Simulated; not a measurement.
## Run report: Al₁₂Ga₄N₁₇ (charge −1), geometry relaxation (part 1 of 3)

Al₁₂Ga₄N₁₇ (defect cell, 33 atoms in the cell, total charge −1), computed with DFT PBE, scalar-relativistic, plane waves, PAW, no spin polarisation.

The structure derives from a Materials Project entry. It belongs to a series of runs on one base structure; here: N interstitial, charge -1, atoms relaxed at the host's cell.

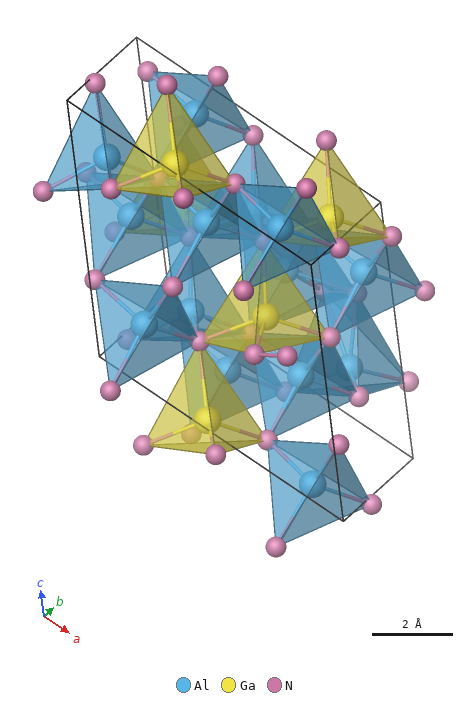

*The input geometry (polyhedral view of the cell of the calculation, seen slightly off an axis; polyhedra are completed across the faces of the cell). An atom can appear more than once, as a periodic image.*

**The input**
```yaml
crystal:
  lattice:
    - [-5.0794255093, 0.0, -5.4552194197]
    - [-5.0865818084, 0.0, 5.4555769149]
    - [5.0830036588, 6.3021119214, -0.0001787476]
  atoms:
    - { symbol: Al, position: [0.2761496923, 0.4591079879, 0.2405532824] }
    - { symbol: Al, position: [0.5307700026, 0.7049280544, 0.7405944731] }
    - { symbol: Al, position: [0.7848254746, 0.9474247739, 0.2289806868] }
    - { symbol: Al, position: [0.0725305565, 0.2140158863, 0.7718865567] }
    - { symbol: Al, position: [0.2059670609, 0.0388004718, 0.2482588809] }
    - { symbol: Al, position: [0.4541500336, 0.2893810313, 0.7448216646] }
    - { symbol: Al, position: [0.7022923776, 0.5448507501, 0.242817149] }
    - { symbol: Al, position: [0.9544345738, 0.7991656575, 0.7478309233] }
    - { symbol: Al, position: [0.5707187029, 0.8975822301, 0.4859611045] }
    - { symbol: Al, position: [0.826610168, 0.1624530213, -0.0062735333] }
    - { symbol: Al, position: [0.0768101831, 0.4141618423, 0.4952821493] }
    - { symbol: Al, position: [0.334676155, 0.6672010426, -0.0020708671] }
    - { symbol: Ga, position: [0.9122581553, 0.5795962236, -0.0127666578] }
    - { symbol: Ga, position: [0.1582502911, 0.8324742838, 0.4963310476] }
    - { symbol: Ga, position: [0.4201134417, 0.0823420775, 0.0019614084] }
    - { symbol: Ga, position: [0.6446406317, 0.3570465855, 0.4824933906] }
    - { symbol: "N", position: [0.3588020026, 0.0266848035, 0.4969580955] }
    - { symbol: "N", position: [0.6090095755, 0.2786780907, -0.0026727169] }
    - { symbol: "N", position: [0.8589765597, 0.5362843733, 0.4961153154] }
    - { symbol: "N", position: [0.1080723203, 0.7764742102, -0.0090667848] }
    - { symbol: "N", position: [0.4684498528, 0.637956236, 0.2383667223] }
    - { symbol: "N", position: [0.7208011041, 0.8935365555, 0.7468230654] }
    - { symbol: "N", position: [0.9730100988, 0.1455315125, 0.2465601389] }
    - { symbol: "N", position: [0.2293681589, 0.4000794718, 0.7474996925] }
    - { symbol: "N", position: [0.8878814127, 0.724373209, 0.2360009519] }
    - { symbol: "N", position: [0.1545145052, 0.9801330747, 0.7581952776] }
    - { symbol: "N", position: [0.3715645568, 0.2460509173, 0.2384217535] }
    - { symbol: "N", position: [0.633937149, 0.4814819372, 0.7427521265] }
    - { symbol: "N", position: [0.0152094532, 0.3477983627, -0.0093167979] }
    - { symbol: "N", position: [0.2658727009, 0.5980929958, 0.4919186692] }
    - { symbol: "N", position: [0.5195214059, 0.8464043764, -0.0109259223] }
    - { symbol: "N", position: [0.8286348788, 0.038387801, 0.5249221239] }
    - { symbol: "N", position: [0.6649848121, 1.0884131507, 0.4143035228] }
  host:
    lattice:
      - [5.0830036588, 0.0, -0.0001787476]
      - [0.0, 3.1510559607, 0.0]
      - [-0.0035781495, 0.0, 5.4553981673]
    atoms:
      - { symbol: Al, position: [0.5001730935, 0.5, 0.1672992383] }
      - { symbol: Al, position: [0.000652719, 0.5, 0.8350343121] }
      - { symbol: Al, position: [0.0009449664, 0.0, 0.3314836939] }
      - { symbol: Ga, position: [0.4994078361, 0.0, 0.6662203233] }
      - { symbol: "N", position: [0.1100961179, 0.0, 0.666273344] }
      - { symbol: "N", position: [0.1228290355, 0.5, 0.1671683462] }
      - { symbol: "N", position: [0.6258355393, 0.5, 0.8412341531] }
      - { symbol: "N", position: [0.6236596923, 0.0, 0.3252875891] }
total_charge: -1
basis:
  ecutwfc: 420
  xc_grid: 2
kpoints:
  mp_grid: { grid: [2, 2, 2], shift: [0.5, 0.5, 0.5] }
hamiltonian:
  xc: pbe
scf:
  occupations: { method: gaussian, width: 0.01 }
output:
  forces: true
  stress: false
  eigenvalues: true
  charged_corrections:
    defect_position: [0.47916667, 0.97916667, 0.25]
    epsilon: [[10.1413, 0.0, -0.0057], [0.0, 8.7777, 0.0], [-0.0057, 0.0, 8.8157]]
  write_density: true
  write_potential: true
  elf: true
  volumetric_format: npy
relax:
  adjacent_minimum: "off"
  f_tol: 0.025
  max_steps: 45
```

Hardware: 4 threads of Intel Xeon @ 2.50GHz (Skylake/Cascade Lake), 189 GiB of memory available, shared host.

Launched with:
```bash
dft run input.yaml --threads 4 --pin off --max-ram 10240MiB --backend cpu --events-out ev --progress --plain --runs-dir out
```

**What the program printed**
```
Engine: dft, x86_64-unknown-linux-gnu
Pseudopotentials: kind: paw
Pseudopotential: Al, paw, valence charge 3, recommended cutoff 420 eV (normal), Al.paw
Pseudopotential: Ga, paw, valence charge 13, recommended cutoff 420 eV (normal), Ga.paw
Pseudopotential: N, paw, valence charge 5, recommended cutoff 420 eV (normal), N.paw
Functional definition: PBE
  parameter kappa = 0.804
  parameter beta = 0.06672455060314922
  exchange = pbe_x(kappa = kappa, mu = beta*pi^2/3)
  correlation = pbe_c(beta = beta)
Crystal: 33 atoms, lattice volume = 349.513 Å³
Basis set: ecut = 420 eV, 6803 PW (Γ), exchange–correlation on 100×100×120 points (8 copies of the dense FFT grid, shifted against one another)
Bands: 120, of which v1, the nominal top of the filled ones, is band 87 counted from 1 (86 counted from 0)
Symmetry: 1 space group operations
Space group: P1 (ITA 1), of the structure as read, at distance tolerance 7.0e-5 Å
k-points: 4 of 8 (time reversal used)
Non-local potential: Al, projectors of the file, l = 0: 2, l = 1: 2, l = 2: 1
Non-local potential: Ga, projectors of the file, l = 0: 2, l = 1: 2, l = 2: 3, l = 3: 1
Non-local potential: N, projectors of the file, l = 0: 2, l = 1: 2, l = 2: 1
PAW form: soft (Blöchl's): semilocal exchange-correlation on the pseudo side does not see the compensation charge
PAW one-centre angular grid: Al, 110 points (default); XC on 64 Gauss nodes
PAW one-centre angular grid: Ga, 590 points (default); XC on 64 Gauss nodes
PAW one-centre angular grid: N, 110 points (default); XC on 64 Gauss nodes
Initial density: superposition of atomic densities (neutral atoms scaled as one to the charged cell's electrons: chi_scale 0, normalization atom), corrected by the library's trained network
Initial wavefunctions: pseudopotential atomic-orbital guess
Functional: x = pbe(κ = 0.804, μ = 0.2195149727645171), c = pbe(β = 0.06672455060314922)
SCF iter   1: F=—  HF=-28132.177102 eV  |F-HF|=—  |Δ(HF+E_count)|=         —  Δρ=1.92e-2  dr2=1.58e0  ethr=1.77e-3  ⟨swp⟩=6.0  Hψ=2097  notcnv=0  defer=42
preconditioner: auto → Resta (q_TF=auto, 2.429 Å⁻¹)  ε∞=4.3  [insulator: Δε(μ)=2.459 eV  Ē_g=14.406 eV  σ=0.010 eV  W_gap=1.00  n_scr=78 (ndim 8)  ℏωp=26.2 eV  f_vac=0.000  D(μ)=0.00/eV (n_scr^D=0)  ε∞_Penn≈4.3]
SCF iter   2: F=—  HF=-28131.739277 eV  |F-HF|=—  |Δ(HF+E_count)|=   4.38e-1  Δρ=6.63e-3  dr2=1.73e-1  ethr=9.09e-4  ⟨swp⟩=2.0  Hψ=865  notcnv=0  defer=103
SCF iter   3: F=—  HF=-28131.674006 eV  |F-HF|=—  |Δ(HF+E_count)|=   6.53e-2  Δρ=3.21e-3  dr2=5.30e-2  ethr=9.93e-5  ⟨swp⟩=2.0  Hψ=929  notcnv=0  defer=103
SCF iter   4: F=—  HF=-28131.659874 eV  |F-HF|=—  |Δ(HF+E_count)|=   1.41e-2  Δρ=1.14e-3  dr2=3.71e-3  ethr=3.05e-5  ⟨swp⟩=2.8  Hψ=764  notcnv=0  defer=103
SCF iter   5: F=—  HF=-28131.659774 eV  |F-HF|=—  |Δ(HF+E_count)|=   9.92e-5  Δρ=4.79e-4  dr2=6.58e-4  ethr=2.13e-6  ⟨swp⟩=2.0  Hψ=821  notcnv=0  defer=103
SCF iter   6: F=—  HF=-28131.659703 eV  |F-HF|=—  |Δ(HF+E_count)|=   7.10e-5  Δρ=1.11e-4  dr2=4.45e-5  ethr=3.78e-7  ⟨swp⟩=2.0  Hψ=725  notcnv=0  defer=103
SCF iter   7: F=-28131.659709 eV  HF=-28131.659707 eV  |F-HF|=1.69e-6  |Δ(HF+E_count)|=   3.78e-6  Δρ=4.99e-5  dr2=8.34e-6  ethr=8.98e-9  ⟨swp⟩=19.8  Hψ=4806  notcnv=0
SCF 1 converged in 7 iterations: F = -28131.659709 eV  dr2 = 8.34e-6
  greatest PAW one-centre occupation: 0.996 electrons in one spin orbital (limit 2), on the Ga atom at site 15 (counted from 0), in its partial waves of l = 2
relax step   1: F+E_penalty+E_count = -28131.65970883 eV  Δ(F+E_penalty+E_count) = +0.000e0 eV  max|allowed force component| = 4.023e0 eV/Å  Δτ_max = 0.0000 Å  (7 SCF iters, dr2 threshold 1.56e-5 eV, accepted)
Initial density: handed on by an earlier stage of this run
Initial wavefunctions: those handed on with the density
iter 1 solved again at ethr=4.93e-5 eV; its pass at ethr=3.10e-3 eV (dr2=8.57e-2 eV) is discarded
SCF iter   1: F=—  HF=-28132.296334 eV  |F-HF|=—  |Δ(HF+E_count)|=         —  Δρ=6.84e-3  dr2=8.59e-2  ethr=4.93e-5  ⟨swp⟩=2.0  Hψ=1614  notcnv=0  defer=103
preconditioner: auto → Resta (q_TF=auto, 2.429 Å⁻¹)  ε∞=4.2  [insulator: Δε(μ)=2.284 eV  Ē_g=14.695 eV  σ=0.010 eV  W_gap=1.00  n_scr=78 (ndim 8)  ℏωp=26.2 eV  f_vac=0.000  D(μ)=0.00/eV (n_scr^D=0)  ε∞_Penn≈4.2]
SCF iter   2: F=—  HF=-28132.278658 eV  |F-HF|=—  |Δ(HF+E_count)|=   1.77e-2  Δρ=3.42e-3  dr2=2.11e-2  ethr=4.93e-5  ⟨swp⟩=2.5  Hψ=756  notcnv=0  defer=103
SCF iter   3: F=—  HF=-28132.275000 eV  |F-HF|=—  |Δ(HF+E_count)|=   3.66e-3  Δρ=8.95e-4  dr2=2.72e-3  ethr=1.21e-5  ⟨swp⟩=2.8  Hψ=762  notcnv=0  defer=103
SCF iter   4: F=—  HF=-28132.274519 eV  |F-HF|=—  |Δ(HF+E_count)|=   4.81e-4  Δρ=2.25e-4  dr2=1.83e-4  ethr=1.56e-6  ⟨swp⟩=2.0  Hψ=800  notcnv=0  defer=103
SCF iter   5: F=-28132.274504 eV  HF=-28132.274517 eV  |F-HF|=1.30e-5  |Δ(HF+E_count)|=   2.43e-6  Δρ=7.68e-5  dr2=1.97e-5  ethr=5.75e-8  ⟨swp⟩=19.0  Hψ=4351  notcnv=0
SCF 2 converged in 5 iterations: F = -28132.274504 eV  dr2 = 1.97e-5
relax step   2: F+E_penalty+E_count = -28132.27450367 eV  Δ(F+E_penalty+E_count) = -6.148e-1 eV  max|allowed force component| = 2.233e0 eV/Å  Δτ_max = 0.0718 Å  (5 SCF iters, dr2 threshold 1.00e-4 eV, accepted)
SCF iter   1: F=—  HF=-28132.560121 eV  |F-HF|=—  |Δ(HF+E_count)|=         —  Δρ=5.82e-3  dr2=6.54e-2  ethr=3.59e-4  ⟨swp⟩=4.0  Hψ=1062  notcnv=0  defer=100
preconditioner: auto → Resta (q_TF=auto, 2.429 Å⁻¹)  ε∞=4.2  [insulator: Δε(μ)=2.917 eV  Ē_g=14.680 eV  σ=0.010 eV  W_gap=1.00  n_scr=78 (ndim 8)  ℏωp=26.2 eV  f_vac=0.000  D(μ)=0.00/eV (n_scr^D=0)  ε∞_Penn≈4.2]
SCF iter   2: F=—  HF=-28132.546368 eV  |F-HF|=—  |Δ(HF+E_count)|=   1.38e-2  Δρ=2.89e-3  dr2=1.55e-2  ethr=3.76e-5  ⟨swp⟩=2.0  Hψ=932  notcnv=0  defer=100
SCF iter   3: F=—  HF=-28132.544127 eV  |F-HF|=—  |Δ(HF+E_count)|=   2.24e-3  Δρ=8.41e-4  dr2=2.11e-3  ethr=8.90e-6  ⟨swp⟩=2.5  Hψ=762  notcnv=0  defer=100
SCF iter   4: F=—  HF=-28132.543772 eV  |F-HF|=—  |Δ(HF+E_count)|=   3.55e-4  Δρ=2.03e-4  dr2=1.22e-4  ethr=1.21e-6  ⟨swp⟩=2.0  Hψ=735  notcnv=0  defer=100
SCF iter   5: F=-28132.543774 eV  HF=-28132.543787 eV  |F-HF|=1.35e-5  |Δ(HF+E_count)|=   1.51e-5  Δρ=8.17e-5  dr2=2.28e-5  ethr=5.75e-8  ⟨swp⟩=19.0  Hψ=4306  notcnv=0
SCF 3 converged in 5 iterations: F = -28132.543774 eV  dr2 = 2.28e-5
relax step   3: F+E_penalty+E_count = -28132.54377393 eV  Δ(F+E_penalty+E_count) = -2.693e-1 eV  max|allowed force component| = 5.561e-1 eV/Å  Δτ_max = 0.0671 Å  (5 SCF iters, dr2 threshold 1.00e-4 eV, accepted)
SCF iter   1: F=—  HF=-28132.560059 eV  |F-HF|=—  |Δ(HF+E_count)|=         —  Δρ=1.74e-3  dr2=5.40e-3  ethr=2.61e-5  ⟨swp⟩=3.0  Hψ=996  notcnv=0  defer=100
preconditioner: auto → Resta (q_TF=auto, 2.429 Å⁻¹)  ε∞=4.2  [insulator: Δε(μ)=3.001 eV  Ē_g=14.660 eV  σ=0.010 eV  W_gap=1.00  n_scr=78 (ndim 8)  ℏωp=26.2 eV  f_vac=0.000  D(μ)=0.00/eV (n_scr^D=0)  ε∞_Penn≈4.2]
SCF iter   2: F=—  HF=-28132.558909 eV  |F-HF|=—  |Δ(HF+E_count)|=   1.15e-3  Δρ=7.96e-4  dr2=1.13e-3  ethr=3.11e-6  ⟨swp⟩=2.0  Hψ=932  notcnv=0  defer=100
SCF iter   3: F=—  HF=-28132.558753 eV  |F-HF|=—  |Δ(HF+E_count)|=   1.56e-4  Δρ=2.15e-4  dr2=9.32e-5  ethr=6.49e-7  ⟨swp⟩=2.0  Hψ=728  notcnv=0  defer=100
SCF iter   4: F=-28132.558746 eV  HF=-28132.558747 eV  |F-HF|=1.52e-6  |Δ(HF+E_count)|=   5.67e-6  Δρ=4.76e-5  dr2=7.53e-6  ethr=1.11e-8  ⟨swp⟩=17.8  Hψ=4583  notcnv=0
SCF 4 converged in 4 iterations: F = -28132.558746 eV  dr2 = 7.53e-6
relax step   4: F+E_penalty+E_count = -28132.55874587 eV  Δ(F+E_penalty+E_count) = -1.497e-2 eV  max|allowed force component| = 7.643e-2 eV/Å  Δτ_max = 0.0170 Å  (4 SCF iters, dr2 threshold 1.93e-5 eV, accepted)
SCF iter   1: F=—  HF=-28132.559852 eV  |F-HF|=—  |Δ(HF+E_count)|=         —  Δρ=1.04e-3  dr2=1.73e-3  ethr=6.34e-6  ⟨swp⟩=3.0  Hψ=994  notcnv=0  defer=100
preconditioner: auto → Resta (q_TF=auto, 2.429 Å⁻¹)  ε∞=4.2  [insulator: Δε(μ)=3.019 eV  Ē_g=14.658 eV  σ=0.010 eV  W_gap=1.00  n_scr=78 (ndim 8)  ℏωp=26.2 eV  f_vac=0.000  D(μ)=0.00/eV (n_scr^D=0)  ε∞_Penn≈4.2]
SCF iter   2: F=—  HF=-28132.559504 eV  |F-HF|=—  |Δ(HF+E_count)|=   3.49e-4  Δρ=4.90e-4  dr2=3.65e-4  ethr=9.92e-7  ⟨swp⟩=2.0  Hψ=900  notcnv=0  defer=100
SCF iter   3: F=—  HF=-28132.559459 eV  |F-HF|=—  |Δ(HF+E_count)|=   4.42e-5  Δρ=1.63e-4  dr2=6.08e-5  ethr=2.10e-7  ⟨swp⟩=2.0  Hψ=728  notcnv=0  defer=100
SCF iter   4: F=—  HF=-28132.559424 eV  |F-HF|=—  |Δ(HF+E_count)|=   3.50e-5  Δρ=3.59e-5  dr2=2.95e-6  ethr=3.49e-8  ⟨swp⟩=2.0  Hψ=728  notcnv=0  defer=100
SCF iter   5: F=—  HF=-28132.559425 eV  |F-HF|=—  |Δ(HF+E_count)|=   4.43e-7  Δρ=1.50e-5  dr2=7.63e-7  ethr=1.69e-9  ⟨swp⟩=2.0  Hψ=728  notcnv=0  defer=100
SCF iter   6: F=-28132.559425 eV  HF=-28132.559425 eV  |F-HF|=8.94e-9  |Δ(HF+E_count)|=   1.29e-7  Δρ=3.37e-6  dr2=2.61e-8  ethr=5.75e-11  ⟨swp⟩=13.0  Hψ=3564  notcnv=0
SCF 5 converged in 6 iterations: F = -28132.559425 eV  dr2 = 2.61e-8
relax step   5: F+E_penalty+E_count = -28132.55942472 eV  Δ(F+E_penalty+E_count) = -6.788e-4 eV  max|allowed force component| = 3.533e-2 eV/Å  Δτ_max = 0.0115 Å  (6 SCF iters, accepted)
SCF iter   1: F=—  HF=-28132.559643 eV  |F-HF|=—  |Δ(HF+E_count)|=         —  Δρ=3.93e-4  dr2=2.47e-4  ethr=1.27e-6  ⟨swp⟩=2.0  Hψ=964  notcnv=0  defer=100
preconditioner: auto → Resta (q_TF=auto, 2.429 Å⁻¹)  ε∞=4.2  [insulator: Δε(μ)=3.023 eV  Ē_g=14.658 eV  σ=0.010 eV  W_gap=1.00  n_scr=78 (ndim 8)  ℏωp=26.2 eV  f_vac=0.000  D(μ)=0.00/eV (n_scr^D=0)  ε∞_Penn≈4.2]
SCF iter   2: F=—  HF=-28132.559596 eV  |F-HF|=—  |Δ(HF+E_count)|=   4.67e-5  Δρ=1.89e-4  dr2=5.68e-5  ethr=1.42e-7  ⟨swp⟩=2.0  Hψ=900  notcnv=0  defer=100
SCF iter   3: F=—  HF=-28132.559566 eV  |F-HF|=—  |Δ(HF+E_count)|=   3.00e-5  Δρ=2.22e-5  dr2=1.38e-6  ethr=3.27e-8  ⟨swp⟩=2.0  Hψ=728  notcnv=0  defer=100
iter 4 did not close the SCF: its close was put off for the readings that it lacked (scf_convergence_deferred on its scf_iter line)
SCF iter   4: F=-28132.559566 eV  HF=-28132.559566 eV  |F-HF|=1.11e-7  |Δ(HF+E_count)|=   8.67e-9  Δρ=5.15e-6  dr2=8.16e-8  ethr=7.92e-10  ⟨swp⟩=2.0  Hψ=728  notcnv=0  defer=100
iter 5 did not close the SCF: its close was put off for the readings that it lacked (scf_convergence_deferred on its scf_iter line)
SCF iter   5: F=-28132.559566 eV  HF=-28132.559566 eV  |F-HF|=4.97e-8  |Δ(HF+E_count)|=   1.81e-8  Δρ=2.86e-6  dr2=2.16e-8  ethr=4.69e-11  ⟨swp⟩=2.0  Hψ=724  notcnv=0  defer=100
SCF iter   6: F=-28132.559566 eV  HF=-28132.559566 eV  |F-HF|=2.05e-9  |Δ(HF+E_count)|=   1.68e-8  Δρ=8.32e-7  dr2=2.99e-9  ethr=1.24e-11  ⟨swp⟩=10.0  Hψ=3199  notcnv=0
SCF 6 converged in 6 iterations: F = -28132.559566 eV  dr2 = 2.99e-9
relax step   6: F+E_penalty+E_count = -28132.55956604 eV  Δ(F+E_penalty+E_count) = -1.413e-4 eV  max|allowed force component| = 5.815e-3 eV/Å  Δτ_max = 0.0043 Å  (6 SCF iters, accepted)
```

Timing: the PBE relaxation behind this (33 atoms in its input) took 76 s of wall time on 4 threads of Intel Xeon at 2.5 GHz (Skylake/Cascade Lake). The machine was shared, and the program was a development build.
